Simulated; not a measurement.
# The band structure of SrHfO₃

SrHfO₃ in the cubic space group Pm3̄m, a = 4.106 Å. The bands below were taken from a PBEsol calculation by the program (a plane-wave cutoff of 600 eV and 6 × 6 × 6 k-points). Dots are the computed points. Zero is the top of the valence band.

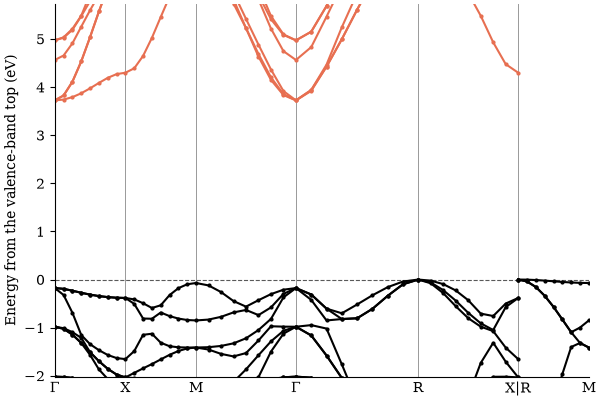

On the lines shown, the highest filled state is at R, the lowest empty one at Γ. The gap between them is 3.72 eV and indirect; the smallest vertical gap is 3.90 eV, at Γ. Gaps from PBEsol tend to fall short of measured ones, often by a third or more. Spin–orbit coupling is left out; with Hf in the crystal it would split and shift some of these bands, gaps included.

| point | highest filled (eV) | lowest empty (eV) | difference (eV) |
| --- | --- | --- | --- |
| Γ | −0.18 | 3.72 | 3.90 |
| X | −0.38 | 4.30 | 4.68 |
| M | −0.07 | 6.53 | 6.61 |
| R | 0.00 | 6.20 | 6.20 |

Some of these levels lie outside the frame of the plot.

The run (SCF, dense-mesh levels and bands, from a saved state, PBEsol, SrHfO3, 5 atoms, k-mesh 6×6×6, cutoff 600 eV, dense mesh 12×12×12) took 7.5 s on 4 threads of Arm Neoverse V1, shared host. The earlier runs whose files it reads are not counted.
